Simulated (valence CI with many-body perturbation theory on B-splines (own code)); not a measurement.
# Levels and ionisation energy of Po²⁰⁺

What does CI with core correlation give for the spectrum of Po²⁰⁺? Levels and ionisation energy come from one run, set against NIST.

The numbers are computed with an in-house CI+MBPT code version 3 (configuration interaction of the valence electrons, many-body perturbation theory for a frozen closed Dirac-Fock core, no-pair Dirac Hamiltonian, B-spline basis), except any that are marked as measured or tabulated.

### 1 What is computed

- element: polonium (Z = 84, A = 209)
- charge: +20
- frozen core: [Kr] 4d10 4f14
- start configuration of the valence electrons: 5s2 5p2
- nuclear rms radius: 5.5628 fm

### 2 The calculation

Settings, as recorded:

```ini
atom Po  Z=84  mass_number=209  rms_radius_fm=5.5628
core [Kr] 4d10 4f14
valence 5s2 5p2
avg = 1
basis = L
breit = 1
cap = 40000
capref = 1200
cscale = 1
de = 0.0
dress = 0
eps = 2e-08
h = 0.27
hh = 1
l2 = 3
lcore = 6
maxit = 60
n2 = 5
natural = 1
nlev = 60
nno = [7, 7, 6, 5, 4, 2, 1]
nroot = 26
nsp = [4, 4, 3, 2, 1, 0, 0]
pt2 = 1
qed = 1
rpa = 1
s1 = 1
s2 = 1
s3 = 1
screen = 1
tol = 2e-05
```

Started as:

```console
> python run_cv.py task.json out
```

task.json holds these settings.

The log of the run:

```text
rmax 9.0 intervals 61 orbitals 81 references ['5s2 5p2', '5s 5p3', '5s2 5p 5d', '5p4', '5s 5p2 5d'] scf 5
2J=1 par=1 roots 2 ref 37 generators 5 cand 5262/7988 P 1637/2403 nnz 0 it 5
2J=1 par=1 roots 2 ref 37 generators 14 cand 7299/11087 P 2295/3394 nnz 1.8e+06 it 4
   second order: generators 21 cand 10497/16285 e2 -0.00002 -0.00001
reference levels 670, estimated 7, window 601853 1/cm; series limit 3001982, core excitation 752316
2J=0 par=0 roots 2 ref 34 generators 6 cand 9947/15966 P 2296/3240 nnz 1.4e+06 it 4
2J=0 par=0 roots 2 ref 34 generators 9 cand 17044/32154 P 3339/4888 nnz 2.4e+06 it 5
   second order: generators 19 cand 28700/56724 e2 -0.00004 -0.00003
2J=2 par=0 roots 1 ref 66 generators 4 cand 14069/55773 P 1610/5032 nnz 4.6e+06 it 4
2J=2 par=0 roots 1 ref 66 generators 7 cand 14849/63771 P 2384/7456 nnz 8.6e+06 it 5
   second order: generators 12 cand 26006/120754 e2 -0.00007 -0.00007
2J=4 par=0 roots 2 ref 94 generators 7 cand 16343/81525 P 2431/7996 nnz 9.7e+06 it 4
2J=4 par=0 roots 2 ref 94 generators 13 cand 19344/105422 P 3494/12131 nnz 1.9e+07 it 5
   second order: generators 24 cand 35236/234765 e2 -0.00009 -0.00008
left out: unestimated 901483, estimated 665609, shifts from estimates -13 to 26
```

Wall time 68 s (1 thread of Intel Xeon 6975P-C (Granite Rapids), shared host); peak memory 0.74 GiB.

In the log, the blocks before «reference levels» are the next ion; each later block is one J and parity (par 1 is odd): roots sought, reference size, generators, candidates and the variational space P (configurations/state functions), Hamiltonian entries, Davidson iterations; e2 is the second-order remainder in hartree. Σ1, Σ2 and Σ3 are the one-, two- and three-electron terms by which the core's correlation enters. In the settings nsp and nno count spectroscopic and correlating orbitals by l, and s1, s2, s3 switch or scale the Σ terms.

### 3 Levels

The computed levels (result record; ° odd parity; named by the leading configuration and LS term).

```tsv
#	level	configuration weight	term weight	energy (cm⁻¹)	g
0	5s2 5p2 ³P0	0.99	0.72	0.0	-
1	5s2 5p2 ³P1	0.99	1.00	267520	1.500
2	5s2 5p2 ¹D2	0.99	0.62	284682	1.186
3	5s2 5p2 ³P2	0.99	0.62	565725	1.312
```

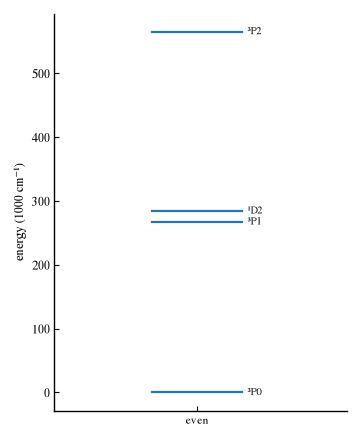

Level scheme by parity; where levels crowd, only one is labelled.

### 4 The Hamiltonian term by term

The same run repeats the diagonalisation with simpler Hamiltonians; each column adds a term to the one before, and the last is the full result. Excitation energies in cm⁻¹:

```tsv
level	valence CI alone	+ Σ1	+ Σ2	+ Σ3	+ Breit	full, with QED
5s2 5p2 ³P1	263241	267522	270309	270428	267282	267520
5s2 5p2 ¹D2	281076	285398	287578	287632	284446	284682
5s2 5p2 ³P2	558138	566767	571437	571561	565264	565725
ionisation energy (eV)	543.840	546.486	547.165	547.097	546.324	546.317
```

### 5 Results

| quantity | computed | tabulated |
| --- | --- | --- |
| lowest level | 5s2 5p2 ³P0 | 4f14 5p2 ³P0 |
| first excitation | 5s2 5p2 ³P1, 267520 cm⁻¹ | - |
| ionisation energy, to 5s2 5p ²P° J = 1/2 | 546.32 eV | 560 ± 30 eV (tabulated theoretical) |
| no level missing from the run's list below | 601851 cm⁻¹ | - |

**Reading.** The ionisation energy is 13.7 eV (2.44 %) below the NIST entry, whose uncertainty is 30 eV. Of the added terms Σ1 moves the ionisation energy most, by +2.65 eV. The lowest level is 99 % 5s2 5p2, but only 72 % ³P beside 28 % ¹S, so its LS name says little. Cautions: the list stops below the first excitations out of the core; by estimate levels hold to under 0.1 % in light ions and to 0.1 to 0.5 % in heavy ones; only levels of one parity were solved.
